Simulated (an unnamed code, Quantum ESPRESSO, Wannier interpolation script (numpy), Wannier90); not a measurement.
# MnSi: anomalous Hall and Nernst conductivities from Wannier functions, part 4 of 4

Wanted: a Wannier model of MnSi with spin–orbit coupling, checked against the run, and its Hall response.

Quantum ESPRESSO and Wannier90; PBE, plane waves, spinors with spin–orbit coupling; Wannier interpolation.

So far. Step 9 (Sums over the zone): On the meshes from coarse to fine the spin Hall component z:xy at 300 K reads -86, -87 and -86 (hbar/e) S/cm. The last step changes it by under 1 %, so at the Fermi energy the sum has settled for this model.

The database entry behind the starting cell differs from later determinations by our own check (0.1 to 0.3 % short, probably kX units), so it need not match the best structure at ambient conditions.

## (10) Spin Hall conductivity by postw90

Level of this step: PBE plane-wave DFT on spinors with spin-orbit coupling, PseudoDojo norm-conserving fully relativistic potentials; Wannier interpolation, rigid bands, intrinsic parts; majority spin along the axis (Wannier90).

postw90 gives one component by its own formula, as a check of size and sign.

w.win

```
(the same file with)
berry = true
berry_task = shc
shc_method = qiao
berry_kmesh = 12 12 12
shc_alpha = 1
shc_beta = 2
shc_gamma = 3
kubo_adpt_smr = false
kubo_smr_fixed_en_width = 0.02
fermi_energy_min = 14.8441
fermi_energy_max = 16.8441
fermi_energy_step = 0.1
```

On the command line:

```console
OMP_NUM_THREADS=1 mpirun -n 8 postw90.x w > shc.out
```

What it wrote:

```text
[excerpt: banners, tables of k-points and intermediate centres left out]
                                    SYSTEM
                                    ------
                              Lattice Vectors (Ang)
                    a_1     4.548000   0.000000   0.000000
                    a_2     0.000000   4.548000   0.000000
                    a_3     0.000000   0.000000   4.548000
                   Unit Cell Volume:      94.07221  (Ang^3)
                        Reciprocal-Space Vectors (Ang^-1)
                    b_1     1.381527   0.000000   0.000000
                    b_2     0.000000   1.381527   0.000000
                    b_3     0.000000   0.000000   1.381527
 *----------------------------------------------------------------------------*
 |   Site       Fractional Coordinate          Cartesian Coordinate (Ang)     |
 +----------------------------------------------------------------------------+
 | mn   1   0.13800   0.13800   0.13800   |    0.62762   0.62762   0.62762    |
 | mn   2   0.36200   0.86200   0.63800   |    1.64638   3.92038   2.90162    |
 | mn   3   0.63800   0.36200   0.86200   |    2.90162   1.64638   3.92038    |
 | mn   4   0.86200   0.63800   0.36200   |    3.92038   2.90162   1.64638    |
 | si   1   0.84600   0.84600   0.84600   |    3.84761   3.84761   3.84761    |
 | si   2   0.65400   0.15400   0.34600   |    2.97439   0.70039   1.57361    |
 | si   3   0.34600   0.65400   0.15400   |    1.57361   2.97439   0.70039    |
 | si   4   0.15400   0.34600   0.65400   |    0.70039   1.57361   2.97439    |
 *----------------------------------------------------------------------------*
 *-------------------------------- POSTW90 -----------------------------------*
 |  Number of Wannier Functions               :               104             |
[... cut ...]
 +----------------------------------------------------------------------------+
 | Completeness relation is fully satisfied [Eq. (B1), PRB 56, 12847 (1997)]  |
 +----------------------------------------------------------------------------+
 |                  b_k Vectors (Ang^-1) and Weights (Ang^2)                  |
 |                  ----------------------------------------                  |
 |            No.         b_k(x)      b_k(y)      b_k(z)        w_b           |
 |            ---        --------------------------------     --------        |
 +----------------------------------------------------------------------------+
 |                           b_k Directions (Ang^-1)                          |
 |                           -----------------------                          |
 |            No.           x           y           z                         |
 |            ---        --------------------------------                     |
 +----------------------------------------------------------------------------+
 Reading restart information from file w.chk :
 written on   at 01:51:17 ... done
 Reading overlaps from w.mmn in get_AA_R
 Reading spin matrices from w.spn in get_SS_R : Created
 Reading spin matrices from w.spn in get_SHC_R : Created
 Reading overlaps from w.mmn in get_SHC_R
 Properties calculated in module  b e r r y
   * Spin Hall Conductivity
     Qiao's SHC (Phys.Rev.B 98.214402)
     Fermi energy scan
 Calculation started
   k-points       wall      diff
 Interpolation grid: 12 12 12
 Using fixed smearing
       fixed smearing width    0.020 eV
 Output data files related to Spin Hall conductivity:
   * w-shc-fermiscan.dat
 All done: postw90 exiting
[key lines of the parts left out:]
|  Fermi energy     :      21 steps from   14.844 to   16.844 eV             |
```

T = 0 K, mesh [12, 12, 12]. Table of spin Hall conductivity, z:xy by shift of the Fermi energy, zero at the Fermi energy typed for the model:

```
shift of the Fermi energy (eV)  spin Hall conductivity, z:xy ((hbar/e) S/cm)
                        -1.000                                          14.9
                        -0.900                                           -27
                        -0.800                                          11.6
                        -0.700                                          -111
                        -0.600                                          -166
                        -0.500                                          -227
                        -0.400                                          -101
                        -0.300                                          -237
                        -0.200                                           166
                        -0.100                                          -130
                         0.000                                         -70.4
                         0.100                                           -27
                         0.200                                           3.5
                         0.300                                           3.7
                         0.400                                         -17.5
                         0.500                                          47.9
                         0.600                                         -14.2
                         0.700                                           3.8
                         0.800                                          11.7
                         0.900                                          -4.5
                         1.000                                         -11.6
```

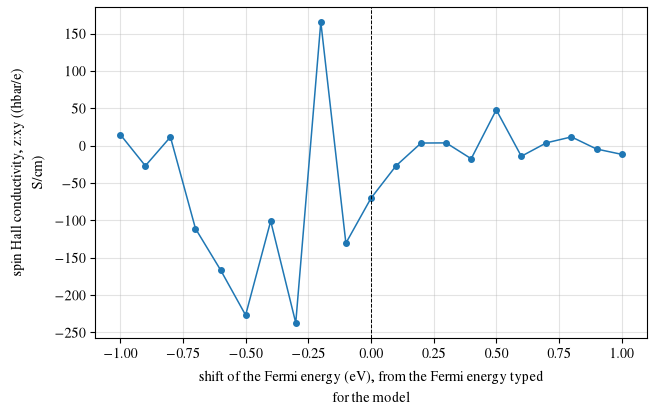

Spin Hall conductivity, z:xy, plotted against shift of the Fermi energy.

The scan is centred on the Fermi energy typed for the model. At zero temperature and on this coarse mesh it is a rough check: at zero shift it gives -70.4, and the dense sum at 300 K gave -86 for this component, at a Fermi energy moved by -35 meV.

## (11) What came out

| Property | Result |
| --- | --- |
| state | ferromagnetic |
| anomalous Hall conductivity at 300 K (yz, zx, xy) | 0, 0, -169 S/cm |
| anomalous Nernst conductivity at 300 K | 0, 0, -0.44 A/(m K), in doubt |
| spin Hall conductivity z:xy (spin:current,field) at 300 K | -86 (hbar/e) S/cm |
| Wannier functions | 104, miss along the path 18 meV r.m.s. near the Fermi energy |

In words: At 300 K the intrinsic Hall conductivity along the spin axis is -169 S/cm (in doubt, see below). The spin Hall conductivity z:xy is -86 (hbar/e) S/cm, a small value. Within ±1.0 eV this spin Hall component is largest in size, about -199, with the Fermi energy shifted by -0.50 eV, and it changes sign in that range; away from zero shift the mesh wasn't checked. In doubt: the Hall value (not converged in the mesh) and the Nernst value (not converged in the mesh). A shift of the Fermi energy by ±0.1 eV moves the largest component between -226 and -149 S/cm. The curvature on the map reaches about 84 Å². The search found 9 touching points with a Chern number within 0.2 eV of the Fermi energy; their charges sum to -3, so the list is not whole. In the results only the spin Hall component with the spin along the moments is given; where spin–orbit splittings are small, it also hangs on the damping of close pairs (0.02 eV here). Only the intrinsic part is computed; wherever there are carriers, scattering adds side-jump and skew parts of either sign. The moments ended far under the typed ones, so the state and its Hall response may hang strongly on the settings.

[Logs and program files are shortened in this print: banners, set-up blocks, solver, clock and traceback lines can be left out without a mark of their own.]

[Logs are printed without paths, hosts, clocks, repeated set-up lines and the standing remarks that a program may print on its own settings, such as how far it seeks lower states.]

[Hosts, paths, dates, database ids (printed as entryN), source tags and the programs' standing remarks are cut or masked in the printed files.]

[Where a cell is said to come from a database of computed structures, the database is the Materials Project.]

[Lattice constants of own cells that a recipe calls measured were typed without a cited source.]

[This study's Quantum ESPRESSO runs used version 7.5.]
